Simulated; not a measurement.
# What other settings do to the phonons of BN (F-43m), part 2 of 2

Wanted: the effect of changed and faulty phonon settings on BN (F-43m).

DFT PBE+D3(BJ), scalar-relativistic, plane waves, PAW.

So far, highest frequency on the path or at a solved wavevector (cm⁻¹): step 2 (phonons on a q mesh) 1280.

### Step 3. Test: a typed displacement of 0.01 Å

The change under test: a typed displacement of 0.01 Å. A short step drowns in force noise and a long one picks up anharmonic terms. Against the base run the input also has finite displacements, to which this key belongs, in place of linear response, in a 2×2×2 supercell and no Raman tensors.

Contents of input.yaml:

```yaml
crystal:
  lattice:
    - [0.0, 1.8032643345, 1.8032643345]
    - [1.8032643345, 0.0, 1.8032643345]
    - [1.8032643345, 1.8032643345, 0.0]
  atoms:
    - { symbol: B, position: [0.0, 0.0, 0.0] }
    - { symbol: "N", position: [0.75, 0.75, 0.75] }
kpoints:
  mp_grid: { grid: [12, 12, 12] }
hamiltonian:
  xc: pbe
  dispersion: d3bj
scf:
  occupations: { method: fixed }
output:
  eigenvalues: true
phonons:
  method: fd
  dielectric: true
  rigid_motions: translations
  supercell: [2, 2, 2]
  temperatures: { t_max: 1000, t_step: 50 }
  qpath:
    path:
      - [[0.0, 0.0, 0.0], [-0.5, -0.5, 0.0], [-0.375, -0.375, 0.25]]
      - [[-0.375, 0.0, 0.375], [0.0, 0.0, 0.0], [0.0, 0.0, 0.5], [-0.5, -0.25, 0.25], [-0.5, -0.5, 0.0]]
    npoints: 10
  amplitude: 0.01
```

Command:

```bash
$ dft run input.yaml --threads 4 --pin off --max-ram 7168MiB --backend cpu --events-out ev --progress --plain --runs-dir out
```

Numbers of over 12 decimals in the logs are rounded to 6 here.

Log:

```text
[...]
Crystal: 16 atoms, lattice volume = 93.821 Å³
Basis set: ecut = 420 eV, 1837 PW (Γ), exchange–correlation on 72×72×72 points (8 copies of the dense FFT grid, shifted against one another)
Bands: 48, of which v1, the nominal top of the filled ones, is band 32 counted from 1 (31 counted from 0)
Symmetry: 192 space group operations
k-points: 16 of 216 (time reversal used)
[...]
SCF iter   1: F=—  HF=-4341.553174 eV  |F-HF|=—  |Δ(HF+E_count)|=         —  Δρ=8.33e-7  dr2=2.72e-10  ethr=1.56e-11  ⟨swp⟩=3.0  Hψ=1912  notcnv=0
[...]
SCF iter   2: F=-4341.553174 eV  HF=-4341.553174 eV  |F-HF|=1.64e-11  |Δ(HF+E_count)|=  5.09e-11  Δρ=4.09e-7  dr2=6.45e-11  ethr=1.00e-12  ⟨swp⟩=3.0  Hψ=1819  notcnv=0
SCF 1 converged in 2 iterations: F = -4341.553174 eV  dr2 = 6.45e-11
[...]
Crystal: 2 atoms, lattice volume = 11.728 Å³
Basis set: ecut = 420 eV, 259 PW (Γ), exchange–correlation on 36×36×36 points (8 copies of the dense FFT grid, shifted against one another)
Bands: 8, of which v1, the nominal top of the filled ones, is band 4 counted from 1 (3 counted from 0)
Symmetry: 24 space group operations
k-points: 280 of 1728 (irreducible under 4 space group operations, time reversal used)
[...]
iter 1 solved again at ethr=5.22e-9 eV; its pass at ethr=3.10e-3 eV (dr2=4.17e-7 eV) is discarded
[...]
SCF iter   2: F=-542.694147 eV  HF=-542.694147 eV  |F-HF|=2.27e-13  |Δ(HF+E_count)|=  8.42e-11  Δρ=1.83e-7  dr2=1.37e-12  ethr=1.00e-12  ⟨swp⟩=5.7  Hψ=10145  notcnv=0
SCF 2 converged in 2 iterations: F = -542.694147 eV  dr2 = 1.37e-12
[...]
NSCF: frozen V_eff on 1 k-points
[...]
Symmetry: 4 space group operations
k-points: 46 of 216 (time reversal used)
[...]
SCF iter   7: F=-4341.551520 eV  HF=-4341.551520 eV  |F-HF|=1.82e-11  |Δ(HF+E_count)|=  7.82e-11  Δρ=2.47e-7  dr2=4.19e-11  ethr=1.00e-12  ⟨swp⟩=4.8  Hψ=6917  notcnv=0
SCF 3 converged in 7 iterations: F = -4341.551520 eV  dr2 = 4.19e-11
[...]
SCF iter   7: F=-4341.551365 eV  HF=-4341.551365 eV  |F-HF|=1.55e-11  |Δ(HF+E_count)|=  2.06e-10  Δρ=1.95e-7  dr2=2.63e-11  ethr=1.00e-12  ⟨swp⟩=4.0  Hψ=6746  notcnv=0
SCF 4 converged in 7 iterations: F = -4341.551365 eV  dr2 = 2.63e-11
[...]
SCF converged after 2 iterations
Free energy (F): -4341.553174 eV
[...]
Internal energy: -4341.553174 eV  (E = F + TS)
E sigma→0 (E₀):  -4341.553174 eV
Fermi energy:    11.293130 eV
[...]
--- Band table (eV; the first three rows and the last of 16) ---
  k-point 0: bands = [... 28 lower, 9.3390, 11.2931, 11.2931, 11.2931, 15.7725, 15.7725, 15.7725, 20.1578, ... 12 higher]
  k-point 1: bands = [... 28 lower, 9.4370, 10.3786, 11.1125, 11.1125, 16.3374, 16.3374, 16.3374, 20.3731, ... 12 higher]
  k-point 2: bands = [... 28 lower, 9.7213, 9.7213, 10.6693, 10.6693, 17.5542, 17.5542, 17.5542, 20.1973, ... 12 higher]
  k-point 15: bands = [... 28 lower, 8.9422, 8.9422, 9.4321, 9.4321, 18.9652, 18.9652, 20.6339, 20.6339, ... 12 higher]
--- Phonons: 2 displaced members + reference (amplitude 0.01 Å, Σ member SCF iterations 14) ---
  symmetry images taken by strict's conditions (phonons.symmetry_images: auto; settled by no image being taken that strict refuses)
  ASR residual: 2.765e-4 → 0.000e0 eV/Å²; symmetrization residual: 5.399e-5 eV/Å²
[...]
largest component of a force at the reference: 2.6e-16 eV/Å
  ASR residual per site (eV/Å²): 2.77e-4 1.63e-4
  Γ frequencies (cm⁻¹): 0.00 0.00 0.00 1045.86 1045.86 1045.86
  Unit cell's response to a homogeneous field, on a k mesh of 12×12×12: 1 representative field direction (Σ response iterations 6)
  ε∞ (high-frequency dielectric tensor):
        4.598847     0.000000     0.000000
       -0.000000     4.598847     0.000000
        0.000000     0.000000     4.598847
  ε⁰ (static dielectric tensor: ions relaxed, cell fixed):
        6.885642     0.000000     0.000000
       -0.000000     6.885642     0.000000
        0.000000     0.000000     6.885642
  ε⁰ − ε∞ (ionic part):
        2.286794     0.000000     0.000000
        0.000000     2.286794     0.000000
        0.000000     0.000000     2.286794
[...]
Born effective charges Z* (e; rows j = field, columns β = displacement):
    site 0:
         1.90718   -0.00000    0.00000
         0.00000    1.90718    0.00000
         0.00000    0.00000    1.90718
    site 1:
        -1.90718    0.00000   -0.00000
        -0.00000   -1.90718   -0.00000
        -0.00000   -0.00000   -1.90718
  Z* charge neutrality: 7.170e-6 e pre-enforcement
[...]
optical modes at Γ without the LO–TO term, one row a degenerate level:
      ω (cm⁻¹)  modes    IR ((D/Å)²/amu)
       1045.86      3            41.2613
  optical modes at Γ + LO–TO along q̂ = [1.0000, 0.0000, 0.0000]:
      ω (cm⁻¹)  modes    IR ((D/Å)²/amu)
       1045.86      2            27.5075
       1279.74      1            13.7538
  optical modes at Γ + LO–TO along q̂ = [0.0000, 1.0000, 0.0000]:
      ω (cm⁻¹)  modes    IR ((D/Å)²/amu)
       1045.86      2            27.5075
       1279.74      1            13.7538
  optical modes at Γ + LO–TO along q̂ = [0.0000, 0.0000, 1.0000]:
      ω (cm⁻¹)  modes    IR ((D/Å)²/amu)
       1045.86      2            27.5075
       1279.74      1            13.7538
[...]
```

Wall time 16 s (4 threads of Intel Xeon 6975P-C (Granite Rapids), shared host); peak memory 0.58 GiB.

Numbers from this step:

| Property | Result |
| --- | --- |
| atoms in the supercell | 16 |
| sum-rule residual before enforcement | 2.77e-4 eV/Å² |
| miss of the charge sum rule | 7.17e-6 e |
| mean frequency | 848.4 cm⁻¹ |
| mean static dielectric constant | 6.886 |

Without the LO-TO term. Patterns of degenerate modes are one choice out of their space. The modes at Γ (shares of kinetic energy by element, %):

```csv
mode,frequency (cm⁻¹),symmetry,B %,N %
1,0.0,acoustic,44,56
2,0.0,acoustic,44,56
3,0.0,acoustic,44,56
4,1045.9,T2,56,44
5,1045.9,T2,56,44
6,1045.9,T2,56,44
```

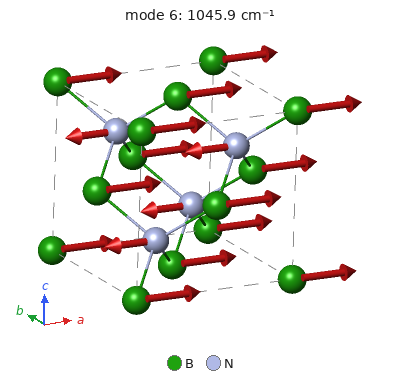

Displacement patterns of mode 6 at Γ; arrows are exaggerated. Bonds to atoms that aren't drawn are left out. Some periodic images of atoms are drawn too.

With finite displacements and a typed displacement of 0.01 Å in place of linear response, the modes at Γ move by up to 0.1 cm⁻¹.

### Step 4. Test: spin polarisation on

The change under test: spin polarisation on. A non-magnetic cell should fall back to the same result. Against the base run the input also has no Raman tensors, no q mesh and Gaussian smearing of 0.05 eV.

Contents of input.yaml:

```yaml
crystal:
  lattice:
    - [0.0, 1.8032643345, 1.8032643345]
    - [1.8032643345, 0.0, 1.8032643345]
    - [1.8032643345, 1.8032643345, 0.0]
  atoms:
    - { symbol: B, position: [0.0, 0.0, 0.0], spin: 1.0 }
    - { symbol: "N", position: [0.75, 0.75, 0.75] }
kpoints:
  mp_grid: { grid: [12, 12, 12] }
hamiltonian:
  xc: pbe
  dispersion: d3bj
scf:
  occupations: { method: gaussian, width: 0.05 }
output:
  eigenvalues: true
  populations: true
magnetization:
  spin_polarized: true
phonons:
  method: dfpt
  dielectric: true
  rigid_motions: translations
```

Log:

```text
[...]
Crystal: 2 atoms, lattice volume = 11.728 Å³
Basis set: ecut = 420 eV, 259 PW (Γ), exchange–correlation on 36×36×36 points (8 copies of the dense FFT grid, shifted against one another)
Bands: 9, of which v1, the nominal top of the filled ones, is band 4 counted from 1 (3 counted from 0)
Symmetry: 24 space group operations
[...]
k-points: 72 of 1728 (time reversal used)
[...]
Starting moments: Σ|m| = 1 μB on 1 of 2 sites
[...]
SCF 1 converged in 13 iterations: F = -542.694147 eV  dr2 = 8.82e-12
[...]
Bands: 8, of which v1, the nominal top of the filled ones, is band 4 counted from 1 (3 counted from 0)
k-points: 280 of 1728 (irreducible under 4 space group operations, time reversal used)
[...]
Stability of the state it starts from, as read at its close in the collinear treatment: not read negative (Ritz values of 1 − χ₀K, real part plus size of imaginary part, from 0.66 to 0.66, by its mixing steps under the symmetry group of the SCF that read it); its run was given moments
[...]
SCF iter   1: F=—  HF=-542.694147 eV  |F-HF|=—  |Δ(HF+E_count)|=         —  Δρ=2.52e-7 (↑2.52e-7 ↓2.52e-7)  dr2=9.83e-12  dr2_m=0.00e0  M=0.000 μB ∫|m|=0.000 μB  β_m=0.30  ethr=6.78e-9  ⟨swp⟩=3.0  Hψ=21627  notcnv=0
eigensolver tolerance schedule: the retry pair's looser diagonalisation over-reported the residual by 55213.61 of it (diagonalisation noise at 0.14 of the residual, at the tolerance the schedule requests for it); recorded, not acted on — ethr = c·dr2/N_el stays at c = 1.0e-1
[...]
SCF iter   2: F=-542.694147 eV  HF=-542.694147 eV  |F-HF|=1.14e-13  |Δ(HF+E_count)|=  1.78e-10  Δρ=1.36e-7 (↑1.36e-7 ↓1.36e-7)  dr2=2.15e-12  dr2_m=0.00e0  M=0.000 μB ∫|m|=0.000 μB  ethr=1.00e-12  ⟨swp⟩=6.8  Hψ=11924  notcnv=0
SCF 2 converged in 2 iterations: F = -542.694147 eV  dr2 = 2.15e-12
[...]
SCF converged after 2 iterations
Magnetization: 0.0000 μB (4.0000 up, 4.0000 down)
Absolute magnetization: 0.0000 μB (∫|ρ↑−ρ↓|)
[...]
Per-site moments (μB) at R_I (Å): [(0.0, 0.644190), (0.0, 0.644190)]
Free energy (F): -542.694147 eV
[...]
Internal energy: -542.694147 eV  (E = F + TS)
E sigma→0 (E₀):  -542.694147 eV
Fermi energy:    13.532838 eV
[...]
--- Band table (eV; the first three rows and the last of 560) ---
[...]
ASR residual: 1.247e-4 → 0.000e0 eV/Å²; symmetrization residual: 8.682e-7 eV/Å²
[...]
ASR residual per site (eV/Å²): 2.17e-5 1.25e-4
  Γ frequencies (cm⁻¹): 0.00 0.00 0.00 1045.92 1045.92 1045.92
  ε∞ (high-frequency dielectric tensor):
        4.598846     0.000000     0.000000
       -0.000000     4.598846    -0.000000
        0.000000     0.000000     4.598846
  ε⁰ (static dielectric tensor: ions relaxed, cell fixed):
        6.885360     0.000000    -0.000000
       -0.000000     6.885360     0.000000
        0.000000     0.000000     6.885360
  ε⁰ − ε∞ (ionic part):
        2.286514    -0.000000    -0.000000
       -0.000000     2.286514     0.000000
       -0.000000     0.000000     2.286514
[...]
Born effective charges Z* (e; rows j = field, columns β = displacement):
    site 0:
         1.90718   -0.00000    0.00000
         0.00000    1.90718    0.00000
        -0.00000   -0.00000    1.90718
    site 1:
        -1.90718    0.00000   -0.00000
        -0.00000   -1.90718   -0.00000
         0.00000    0.00000   -1.90718
  Z* charge neutrality: 2.993e-5 e pre-enforcement
  k-mesh period / interband length: 30.6 Å / 1.29 Å = 23.66 at k = (0.0000, 0.0000, 0.0000) (spin ↑), direct gap 8.865 eV — 14 or more, which is no proof of convergence
  optical modes at Γ without the LO–TO term, one row a degenerate level:
      ω (cm⁻¹)  modes    IR ((D/Å)²/amu)
       1045.92      3            41.2614
  optical modes at Γ + LO–TO along q̂ = [1.0000, 0.0000, 0.0000]:
      ω (cm⁻¹)  modes    IR ((D/Å)²/amu)
       1045.92      2            27.5076
       1279.79      1            13.7538
  optical modes at Γ + LO–TO along q̂ = [0.0000, 1.0000, 0.0000]:
      ω (cm⁻¹)  modes    IR ((D/Å)²/amu)
       1045.92      2            27.5076
       1279.79      1            13.7538
  optical modes at Γ + LO–TO along q̂ = [0.0000, 0.0000, 1.0000]:
      ω (cm⁻¹)  modes    IR ((D/Å)²/amu)
       1045.92      2            27.5076
       1279.79      1            13.7538
--- Löwdin populations: 2 sites ---
  site symbol       q [e]    m [muB]
     0      B      2.6909     0.0000
     1      N      5.2807     0.0000
  spilling = 0.003539 (of n_electrons = 8.000000)
```

Wall time 12 s (4 threads); peak memory 0.45 GiB.

This step gave:

```
gap by spin                          : 4.479, 4.479 eV
sum-rule residual before enforcement : 1.25e-4 eV/Å²
miss of the charge sum rule          : 2.99e-5 e
mean static dielectric constant      : 6.885
```

Without the LO-TO term. Patterns of degenerate modes are one choice out of their space. Modes at Γ, with each element's share of the kinetic energy:

```csv
mode,frequency (cm⁻¹),symmetry,B %,N %
1,0.0,acoustic,44,56
2,0.0,acoustic,44,56
3,0.0,acoustic,44,56
4,1045.9,T2,56,44
5,1045.9,T2,56,44
6,1045.9,T2,56,44
```

With spin polarisation on the modes at Γ move by less than 0.1 cm⁻¹.

### Step 5. Test: cold smearing 0.2 eV

The change under test: cold smearing 0.2 eV. Smearing changes how the states near the Fermi level or the gap screen a displacement. Against the base run the input also has a 2×2×2 q mesh and no Raman tensors.

Contents of input.yaml:

```yaml
crystal:
  lattice:
    - [0.0, 1.8032643345, 1.8032643345]
    - [1.8032643345, 0.0, 1.8032643345]
    - [1.8032643345, 1.8032643345, 0.0]
  atoms:
    - { symbol: B, position: [0.0, 0.0, 0.0] }
    - { symbol: "N", position: [0.75, 0.75, 0.75] }
kpoints:
  mp_grid: { grid: [12, 12, 12] }
hamiltonian:
  xc: pbe
  dispersion: d3bj
scf:
  occupations: { method: cold, width: 0.2 }
output:
  eigenvalues: true
phonons:
  method: dfpt
  dielectric: true
  rigid_motions: translations
  qmesh: [2, 2, 2]
  temperatures: { t_max: 1000, t_step: 50 }
  qpath:
    path:
      - [[0.0, 0.0, 0.0], [-0.5, -0.5, 0.0], [-0.375, -0.375, 0.25]]
      - [[-0.375, 0.0, 0.375], [0.0, 0.0, 0.0], [0.0, 0.0, 0.5], [-0.5, -0.25, 0.25], [-0.5, -0.5, 0.0]]
    npoints: 10
```

Log:

```text
[...]
Crystal: 2 atoms, lattice volume = 11.728 Å³
Basis set: ecut = 420 eV, 259 PW (Γ), exchange–correlation on 36×36×36 points (8 copies of the dense FFT grid, shifted against one another)
Bands: 8, of which v1, the nominal top of the filled ones, is band 4 counted from 1 (3 counted from 0)
Symmetry: 24 space group operations
k-points: 280 of 1728 (irreducible under 4 space group operations, time reversal used)
[...]
SCF iter   1: F=—  HF=-542.693924 eV  |F-HF|=—  |Δ(HF+E_count)|=         —  Δρ=1.52e-3  dr2=1.23e-4  ethr=1.77e-3  ⟨swp⟩=4.2  Hψ=14185  notcnv=0
[...]
SCF iter   6: F=-542.694147 eV  HF=-542.694147 eV  |F-HF|=1.01e-11  |Δ(HF+E_count)|=   6.06e-9  S|Δr|=    0.00e0  Δρ=9.51e-7  dr2=3.42e-11  ethr=1.25e-12  ⟨swp⟩=4.3  Hψ=10057  notcnv=0
SCF 1 converged in 6 iterations: F = -542.694147 eV  dr2 = 3.42e-11
[...]
SCF converged after 6 iterations
Stability not checked: this state was not tested for a lower state beside it, because cold or Methfessel-Paxton smearing, or corrected tetrahedra, fill the levels in a way that the test cannot read (fill_not_monotonic; see scf.lower_state_search)
Free energy (F): -542.694147 eV
[...]
Internal energy: -542.694147 eV  (E = F + TS)
E sigma→0 (E₀):  -542.694147 eV
Fermi energy:    13.673691 eV
Step filling:    the computed levels leave a gap of 4.4794 eV = 22.4 smearing widths at the electron count; against every level under it full and every level over it empty, smearing changes F+E_penalty+E_count by +8.46e-60 meV and its σ→0 estimate by -4.50e-56 meV
[...]
--- Band table (eV; the first three rows and the last of 280) ---
[...]
ASR residual: 2.322e-4 → 0.000e0 eV/Å²; symmetrization residual: 9.737e-7 eV/Å²
[...]
ASR residual per site (eV/Å²): 3.94e-5 2.32e-4
  Γ frequencies (cm⁻¹): 0.00 0.00 0.00 1045.92 1045.92 1045.92
  ε∞ (high-frequency dielectric tensor):
        4.598848     0.000000     0.000000
       -0.000000     4.598848     0.000000
        0.000000     0.000000     4.598848
  ε⁰ (static dielectric tensor: ions relaxed, cell fixed):
        6.885353     0.000000     0.000000
       -0.000000     6.885353     0.000000
        0.000000     0.000000     6.885353
  ε⁰ − ε∞ (ionic part):
        2.286505     0.000000     0.000000
        0.000000     2.286505     0.000000
        0.000000     0.000000     2.286505
[...]
Born effective charges Z* (e; rows j = field, columns β = displacement):
    site 0:
         1.90717   -0.00000    0.00000
         0.00000    1.90717   -0.00000
         0.00000   -0.00000    1.90717
    site 1:
        -1.90717    0.00000   -0.00000
        -0.00000   -1.90717    0.00000
        -0.00000    0.00000   -1.90717
  Z* charge neutrality: 6.793e-6 e pre-enforcement
[...]
optical modes at Γ without the LO–TO term, one row a degenerate level:
      ω (cm⁻¹)  modes    IR ((D/Å)²/amu)
       1045.92      3            41.2613
  optical modes at Γ + LO–TO along q̂ = [1.0000, 0.0000, 0.0000]:
      ω (cm⁻¹)  modes    IR ((D/Å)²/amu)
       1045.92      2            27.5075
       1279.79      1            13.7538
  optical modes at Γ + LO–TO along q̂ = [0.0000, 1.0000, 0.0000]:
      ω (cm⁻¹)  modes    IR ((D/Å)²/amu)
       1045.92      2            27.5075
       1279.79      1            13.7538
  optical modes at Γ + LO–TO along q̂ = [0.0000, 0.0000, 1.0000]:
      ω (cm⁻¹)  modes    IR ((D/Å)²/amu)
       1045.92      2            27.5075
       1279.79      1            13.7538
--- Phonons (arbitrary-q DFPT): 3 irreducible q on the 2×2×2 mesh ---
[...]
interpolated dispersion: 63 rows × 6 modes
[...]
```

The job ended after 16 s (4 threads; peak memory 0.45 GiB).

This step gave:

- sum-rule residual before enforcement: 2.32e-4 eV/Å²
- miss of the charge sum rule: 6.79e-6 e
- mean frequency: 848.5 cm⁻¹
- lowest mode on the q mesh (acoustic modes at Γ apart): 484.3 cm⁻¹

Frequencies (cm⁻¹) solved at each irreducible wavevector; negative means imaginary. Frequencies by wavevector, by row:

```csv
q in reciprocal lattice units,star,mode 1,mode 2,mode 3,mode 4,mode 5,mode 6
0 0 0,1,0,0,0,1046,1046,1046
0 0 -0.5,4,484.3,484.3,974.4,986.9,986.9,1134
0 -0.5 -0.5,3,697.8,697.8,908.4,908.4,1012,1153
```

Without the LO-TO term. Patterns of degenerate modes are one choice out of their space. Modes at Γ, with each element's share of the kinetic energy:

```csv
mode,frequency (cm⁻¹),symmetry,B %,N %
1,0.0,acoustic,44,56
2,0.0,acoustic,44,56
3,0.0,acoustic,44,56
4,1045.9,T2,56,44
5,1045.9,T2,56,44
6,1045.9,T2,56,44
```

With cold smearing 0.2 eV the modes at Γ move by less than 0.1 cm⁻¹. The gap is many times the width, so the smearing changes the occupations by next to nothing.

### Step 6. Test: a path without a q mesh

The change under test: a path without a q mesh. Against the base run the input also has no Raman tensors and a cap on SCF iterations.

input.yaml, the sections that differ from step 5:

```yaml
scf:
  occupations: { method: fixed }
  max_iter: 80
phonons:
  method: dfpt
  dielectric: true
  rigid_motions: translations
  qpath: { path: [[0, 0, 0], [0.5, 0, 0]], npoints: 10 }
# crystal, kpoints, hamiltonian, output: as in step 5
```

Log:

```text
Error: invalid value for `phonons.qpath`: set with method: dfpt but no qmesh — the dispersion is interpolated from the force constants that qmesh's solves give; without qmesh the run has at most the zone centre's force constants, and it interpolates nothing from them; set qmesh ([4, 4, 4], say), the mesh of wave vectors that is solved, alongside qpath
```

Elapsed: 0.03 s, on 4 threads; peak memory 0.22 GiB.

The input was rejected at the start.

The program's message: “Error: invalid value for `phonons.qpath`: set with method: dfpt but no qmesh — the dispersion is interpolated from the force constants that qmesh's solves give; without qmesh the run has at most the z …”

The fault put into the input: a path without a q mesh.

### Step 7. Results

```yaml
highest_optical_mode_at_the_zone_centre_no_lo_to_term_base: 1046 cm⁻¹
lowest_optical_zone_centre_mode_base: 1046 cm⁻¹
highest_optical_mode_at_the_zone_centre_no_lo_to_term_a_typed_displacement_of_0p01_a: 1046 cm⁻¹
lowest_optical_zone_centre_mode_a_typed_displacement_of_0p01_a: 1046 cm⁻¹
highest_optical_mode_at_the_zone_centre_no_lo_to_term_spin_polarisation_on: 1046 cm⁻¹
lowest_optical_zone_centre_mode_spin_polarisation_on: 1046 cm⁻¹
highest_optical_mode_at_the_zone_centre_no_lo_to_term_cold_smearing_0p2_ev: 1046 cm⁻¹
lowest_optical_zone_centre_mode_cold_smearing_0p2_ev: 1046 cm⁻¹
```

**Reading.** With finite displacements and a typed displacement of 0.01 Å in place of linear response, the modes at Γ move by up to 0.1 cm⁻¹. With spin polarisation on the modes at Γ move by less than 0.1 cm⁻¹. With cold smearing 0.2 eV the modes at Γ move by less than 0.1 cm⁻¹. The gap is many times the width, so the smearing changes the occupations by next to nothing. With a path without a q mesh the run was refused at the start: a path without a q mesh. The program warns that the interpolation holds no quadrupole term, so branches close to Γ can be off in this crystal. In the phonons the program treats the change of the C6 weights of the dispersion term with coordination only in part. These are harmonic frequencies at zero temperature: anharmonic shifts, linewidths and thermal expansion are left out.

[Logs are printed without paths, hosts, clocks, repeated set-up lines and the standing remarks that a program may print on its own settings, such as how far it seeks lower states.]

[Hosts, paths, dates, database ids (printed as entryN), source tags and the programs' standing remarks are cut or masked in the printed files.]
